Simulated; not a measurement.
Single-point calculation of Li₈Nb₈CO₂₃ (part 1 of 2)

Li₈Nb₈CO₂₃ (defect cell, 40 atoms in the cell), computed with DFT PBE, scalar-relativistic, plane waves, PAW, spin-polarised.

The structure derives from an entry of the Crystallography Open Database.

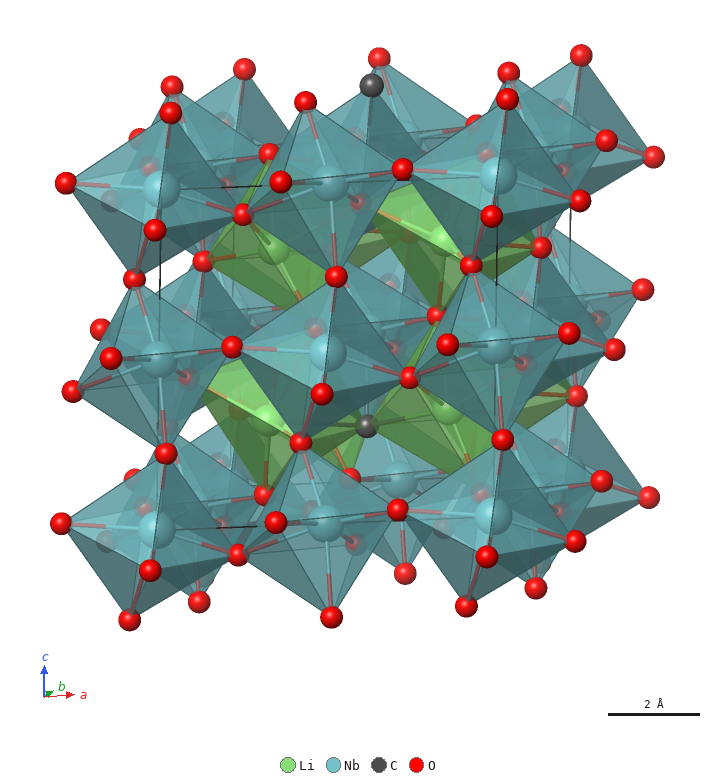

**Figure 1.** The input geometry (polyhedral view of the cell of the calculation, seen slightly off an axis; polyhedra are completed across the faces of the cell). An atom can appear more than once, as a periodic image.

Results in brief

```json
{"quantity": "outcome", "value": "converged"}
{"quantity": "electrons treated", "value": "270"}
{"quantity": "free energy", "value": "−51395.2569 eV"}
{"quantity": "Fermi energy", "value": "9.114 eV"}
{"quantity": "gap on the k-point mesh", "value": "1.05 eV"}
{"quantity": "net moment of the cell", "value": "2.00 μB"}
{"quantity": "integrated absolute moment", "value": "2.08 μB"}
{"quantity": "largest force (length of the vector)", "value": "0.049 eV/Å"}
{"quantity": "hardware", "value": "4 threads of Intel Xeon (Granite Rapids), 16 GiB of memory available, shared host"}
{"quantity": "wall time", "value": "64 s (CPU time 4.2 min)"}
{"quantity": "peak memory", "value": "2.4 GiB"}
```

Notes on the run: the state was not tested for a lower one.

Input
```yaml
crystal:
  lattice:
    - [-5.1516, -2.974278, 4.623]
    - [5.1516, -2.974278, 4.623]
    - [0.0, 5.948555, 4.623]
  atoms:
    - { symbol: Li, position: [0.2676716791, 0.2759922029, 0.2764298044], spin: 0.01 }
    - { symbol: Li, position: [0.7806999602, 0.7815229566, 0.2801943814] }
    - { symbol: Li, position: [0.7855915026, 0.2789591936, 0.7838388177] }
    - { symbol: Li, position: [0.2752716155, 0.787219029, 0.7783927772] }
    - { symbol: Li, position: [0.8038713727, 0.2729846764, 0.2883575704], spin: 0.01 }
    - { symbol: Li, position: [0.2847622105, 0.7786272935, 0.2801270182] }
    - { symbol: Li, position: [0.277135412, 0.2810508065, 0.7791309843] }
    - { symbol: Li, position: [0.7851984896, 0.7863278614, 0.7825727574] }
    - { symbol: Nb, position: [0.0011350277, -0.0004660203, 0.0015912837] }
    - { symbol: Nb, position: [0.4951049149, 0.5124806272, -0.0271892076], spin: 0.02 }
    - { symbol: Nb, position: [0.5012995704, 0.0019498375, 0.5010975154] }
    - { symbol: Nb, position: [0.0037487659, 0.5003700588, 0.5009770256] }
    - { symbol: Nb, position: [0.5015102938, 0.0045504234, -0.0010291559] }
    - { symbol: Nb, position: [-0.0011298878, 0.5006210753, 0.0015291643], spin: 0.01 }
    - { symbol: Nb, position: [0.0008339436, -0.0027326385, 0.501662361] }
    - { symbol: Nb, position: [0.5082803098, 0.4988807855, 0.4970061917], spin: 0.01 }
    - { symbol: C, position: [0.5322251303, 0.4089352177, 0.2328194623], spin: 0.91 }
    - { symbol: O, position: [0.0440024397, 0.9129854757, 0.235352351] }
    - { symbol: O, position: [0.0402537945, 0.4124558083, 0.7358402333] }
    - { symbol: O, position: [0.5431953327, 0.9107913405, 0.734890498] }
    - { symbol: O, position: [0.7375614977, 0.0401749811, 0.4137686705] }
    - { symbol: O, position: [0.2352339575, 0.5414692713, 0.4118481134], spin: 0.04 }
    - { symbol: O, position: [0.2349619212, 0.0425797979, 0.9128341334] }
    - { symbol: O, position: [0.735566499, 0.5448083606, 0.9086199154], spin: 0.04 }
    - { symbol: O, position: [0.9135546649, 0.235089772, 0.0415819769] }
    - { symbol: O, position: [0.4112723819, 0.7400611886, 0.0402466468], spin: 0.03 }
    - { symbol: O, position: [0.4134097379, 0.2323543938, 0.5472448235], spin: 0.03 }
    - { symbol: O, position: [0.9151250576, 0.7354917482, 0.5428433965] }
    - { symbol: O, position: [0.2312069816, 0.4135127064, 0.0420536998], spin: 0.03 }
    - { symbol: O, position: [0.7357306824, 0.9150088997, 0.041619349] }
    - { symbol: O, position: [0.7380675373, 0.4115777619, 0.5475287178], spin: 0.04 }
    - { symbol: O, position: [0.2370093463, 0.91326965, 0.5401928255] }
    - { symbol: O, position: [0.4153489806, 0.0454910532, 0.2346462677], spin: 0.01 }
    - { symbol: O, position: [0.9104830182, 0.5401475161, 0.2372787158], spin: 0.01 }
    - { symbol: O, position: [0.9152280568, 0.0408655145, 0.7358061278] }
    - { symbol: O, position: [0.392610191, 0.5373125881, 0.7335578742], spin: 0.02 }
    - { symbol: O, position: [0.0400495301, 0.2342893832, 0.4136129394] }
    - { symbol: O, position: [0.5438733751, 0.7344729809, 0.4126933938], spin: 0.04 }
    - { symbol: O, position: [0.543037156, 0.2355340384, 0.9068080986], spin: 0.02 }
    - { symbol: O, position: [0.0404666921, 0.7362048326, 0.9144384925] }
magnetization:
  spin_polarized: true
basis:
  ecutwfc: 420
  fft_grid_basis: typed
kpoints:
  mp_grid: { grid: [3, 3, 3] }
hamiltonian:
  xc: pbe
  pseudopotentials: { kind: paw }
scf:
  occupations: { method: gaussian, width: 0.05 }
  n_extra_bands: 15
output:
  forces: true
  stress: false
  eigenvalues: true
  bader: false
  write_density: false
  volumetric_format: npy
  populations: true
  band_densities:
    - { e_range: [-1.13, -0.52] }
    - { e_range: [0.52, 1.13] }
    - { e_range: [-0.84, -0.5] }
    - { e_range: [0.5, 0.99] }
    - { e_range: [-1.18, -1.05] }
  dos:
    e_range: [-30, 8]
    de: 0.02
    method: { smearing: { sigma: 0.03, scheme: gaussian } }
    projected: { site_lists: { C: [C], Li: [Li], Nb: [Nb], O: [O] } }
checkpoint:
  read: start.run
  write: ck
  compress: false
  write_wavefunctions: false
  write_every: 100000
```

Command:
```bash
dft run input.yaml --threads 4 --pin off --max-ram 10240MiB --backend cpu --events-out ev --progress --plain --runs-dir out
```

Output
```
Warning: the band count 150 (scf.n_extra_bands) hosts the net moment |M| = 1.2800 μB (N_el = 270) but caps the reachable moment at 2·n_bands − N_el = 30.0000 μB, below the 176 bands that the automatic rule leaves for it — a moment growing past the seed, or the majority channel's smearing tail, pins there with fewer empty majority states than that count leaves; raise or omit scf.n_extra_bands unless the cap is intended
Warning: checkpoint.read: spin seed differs: saved 4d6e34866ac7…, current cfd0db67fae0…; the loaded state replaces the seed-built initial guess (but the starting_ns of a DFT+U solve that opens without the state's occupation matrices), so the run may converge into the producing seed's basin, or, where the symmetry group that follows from this deck's starting moments and starting_ns does not hold the saved magnetisation, lose that magnetisation at its first build. Where atoms have moved since the state was saved, this difference can also decide whether moments are moved with them. A self-consistent run of this deck without the state starts from its starting moments and, under a DFT+U term, its starting_ns
scf.n_extra_bands = 15 over 135 filled bands (N_el = 270.0): the run solves 150 bands
Engine: dft, x86_64-unknown-linux-gnu
Pseudopotentials: kind: paw
Pseudopotential: Li, paw, valence charge 3, recommended cutoff 420 eV (normal), Li.paw
Pseudopotential: Nb, paw, valence charge 13, recommended cutoff 420 eV (normal), Nb.paw
Pseudopotential: C, paw, valence charge 4, recommended cutoff 420 eV (normal), C.paw
Pseudopotential: O, paw, valence charge 6, recommended cutoff 420 eV (normal), O.paw
Functional definition: PBE
  parameter kappa = 0.804
  parameter beta = 0.06672455060314922
  exchange = pbe_x(kappa = kappa, mu = beta*pi^2/3)
  correlation = pbe_c(beta = beta)
Crystal: 40 atoms, lattice volume = 425.010 Å³
Basis set: ecut = 420 eV, 8319 PW (Γ), exchange–correlation on 108×108×108 points (8 copies of the dense FFT grid, shifted against one another)
Bands: 150, of which v1, the nominal top of the filled ones, is band 135 counted from 1 (134 counted from 0)
Symmetry: 1 space group operations
Space group: P1 (ITA 1), of the structure as read, at distance tolerance 7.5e-5 Å
Magnetic group: BNS 1.1 (UNI 1), of the structure as read, at distance tolerance 7.5e-5 Å
k-points: 14 of 27 (time reversal used)
Non-local potential: Li, projectors of the file, l = 0: 3, l = 1: 2, l = 2: 1
Non-local potential: Nb, projectors of the file, l = 0: 3, l = 1: 2, l = 2: 2, l = 3: 1
Non-local potential: C, projectors of the file, l = 0: 2, l = 1: 2, l = 2: 1
Non-local potential: O, projectors of the file, l = 0: 2, l = 1: 2, l = 2: 1
PAW form: soft (Blöchl's): semilocal exchange-correlation on the pseudo side does not see the compensation charge
PAW one-centre angular grid: Li, 110 points (default); XC on 64 Gauss nodes
PAW one-centre angular grid: Nb, 590 points (default); XC on 64 Gauss nodes
PAW one-centre angular grid: C, 110 points (default); XC on 64 Gauss nodes
PAW one-centre angular grid: O, 110 points (default); XC on 64 Gauss nodes
Initial density: read from a saved state, or passed on in memory by an earlier SCF of this step, an earlier step, the calling program or the single point that the run made first
Stability of the state it starts from, as read at its close in the collinear treatment: not read negative (Ritz values of 1 − χ₀K, real part plus size of imaginary part, from 0.98 to 1.0, by its mixing steps under no symmetry); its run was given moments
Starting moments: Σ|m| = 1.28 μB on 17 of 40 sites; this step starts from the density that it was given
Initial wavefunctions: pseudopotential atomic-orbital guess
Functional: x = pbe(κ = 0.804, μ = 0.2195149727645171), c = pbe(β = 0.06672455060314922)
iter 1 solved again at ethr=5.94e-8 eV; its pass at ethr=3.10e-3 eV (dr2=1.60e-4 eV) is discarded
SCF iter   1: F=—  HF=-51395.258568 eV  |F-HF|=—  |Δ(HF+E_count)|=         —  Δρ=2.36e-6 (↑2.36e-6 ↓2.28e-6)  dr2=9.07e-8  dr2_m=1.31e-10  M=2.000 μB ∫|m|=2.075 μB  β_m=0.30  ethr=5.94e-8  ⟨swp⟩=3.8  Hψ=27426  notcnv=0
preconditioner: auto → Resta (q_TF=auto, 2.530 Å⁻¹)  ε∞=7.7  [insulator: Δε(μ)=1.055 eV  Ē_g=9.565 eV  σ=0.050 eV  W_gap=1.00  n_scr=110 (ndim 8)  ℏωp=24.8 eV  f_vac=0.016  D(μ)=0.00/eV (n_scr^D=0)  ε∞_Penn≈7.7]
spin=Collinear: Resta preconditioning applied to the charge; magnetization (m = ρ↑ − ρ↓) channel mixes plain (no charge-response kernel on spin).
SCF iter   2: F=—  HF=-51395.256932 eV  |F-HF|=—  |Δ(HF+E_count)|=   1.64e-3  Δρ=9.92e-7 (↑9.92e-7 ↓9.87e-7)  dr2=1.99e-8  dr2_m=5.34e-11  M=2.000 μB ∫|m|=2.075 μB  β_m=0.38  ethr=3.36e-11  ⟨swp⟩=6.0  Hψ=14767  notcnv=0
SCF iter   3: F=-51395.256932 eV  HF=-51395.256932 eV  |F-HF|=1.04e-8  |Δ(HF+E_count)|=   1.04e-8  Δρ=6.34e-7 (↑6.24e-7 ↓6.34e-7)  dr2=8.90e-9  dr2_m=2.18e-11  M=2.000 μB ∫|m|=2.075 μB  ethr=7.37e-12  ⟨swp⟩=1.0  Hψ=10552  notcnv=0
SCF 1 converged in 3 iterations: F = -51395.256932 eV  dr2 = 8.90e-9
  greatest PAW one-centre occupation: 1.000 electrons in one spin orbital (limit 2), on the Li atom at site 4 (counted from 0), in its partial waves of l = 0
NSCF: frozen V_eff on 14 k-points
SCF converged after 3 iterations
Magnetization: 2.0000 μB (136.0000 up, 134.0000 down)
Absolute magnetization: 2.0816 μB (∫|ρ↑−ρ↓|, with the PAW one-centre terms)
Spin contamination: 0.0099 ħ² per cell (⟨S²⟩ above its minimum at these occupations)
Per-site moments (μB) at R_I (Å): [(0.007773088789872097, 0.8151975967636667), (-7.909530157899131e-5, 0.8363304655448197), (0.0003296009381206318, 0.8354052871364064), (0.00028519383634291256, 0.8266374833321211), (0.0105905907794405, 0.8307613348653478), (0.00019024892981321057, 0.8319452745225264), (0.0004842949981475884, 0.8293456220316487), (0.0004002216986109967, 0.8405186758161665), (0.0004472688863242513, 0.7748492231101317), (0.020821820882543314, 0.7720855497291822), (0.0027336361783450273, 0.7685923571931867), (0.004228994344978928, 0.7694364295940073), (0.004678632932258692, 0.7710487198064491), (0.005928647634016751, 0.7697346636760518), (0.0002631915338011064, 0.7756324080134384), (0.009168426656332634, 0.7694790840694629), (0.9141107536598229, 0.8621562204108929), (0.00022051874556070216, 0.7748492231101317), (0.0048596838446406535, 0.7753047727925523), (0.004814799985651935, 0.7783826338496322), (0.0038792357534298385, 0.7798352545626019), (0.04041801122584479, 0.7694364295940073), (0.0012110832718801225, 0.7770711458661624), (0.038190736643381726, 0.7720855497291822), (0.0030592435677391514, 0.7790816710426969), (0.034680085312949444, 0.7747498123899831), (0.027841551620411794, 0.7685923571931867), (0.0016630326805168617, 0.7799126789925619), (0.02604295679024553, 0.7697346636760518), (2.2554415180562572e-5, 0.7786354916545519), (0.04312745841534838, 0.7694790840694629), (0.0009361788911543194, 0.7769626031749433), (0.012513133822250881, 0.7788033170686287), (0.010853859991723764, 0.7800569578046292), (4.277381828263546e-5, 0.7756324080134384), (0.02304669646764069, 0.809594949369644), (0.003107140805655835, 0.783242076921416), (0.03724194184254781, 0.7738163615158937), (0.01856093545775953, 0.7710487198064491), (0.00012406104529502366, 0.7797440005272703)]
Free energy (F): -51395.256932 eV
Harris-Foulkes:  -51395.256932 eV  (|F-HF|=1.04e-8)
Internal energy: -51395.256932 eV  (E = F + TS)
E sigma→0 (E₀):  -51395.256932 eV
Fermi energy:    9.114391 eV
--- Per-component energies (eV) ---
  E_band       = -2063.953687
  E_kinetic    = 7459.696574
  E_local      = -16860.160599  (includes V_loc(G=0)·N_el)
  E_nonlocal   = 1783.468504
  E_hartree    = 5689.525802
  E_xc         = -3245.757586
  E_vxc        = -4051.515201  (∫ρ·V_xc dr)
  E_paw        = -28477.439125  (= ΣΔE_a)
  E_vpaw       = -1774.551468  (= ΣTr[D̂ρ^β])
  E_aug_tail   = 0.056843  (compensation charges beyond the density's cutoff)
  E_ewald      = -17744.647345
  E_smearing   = -0.000000  (= −TS)
  E_closure    = -0.000000  (closes the sum)
  Σ components = -51395.256932   (vs F -51395.256932, Δ=0.00e0)
```
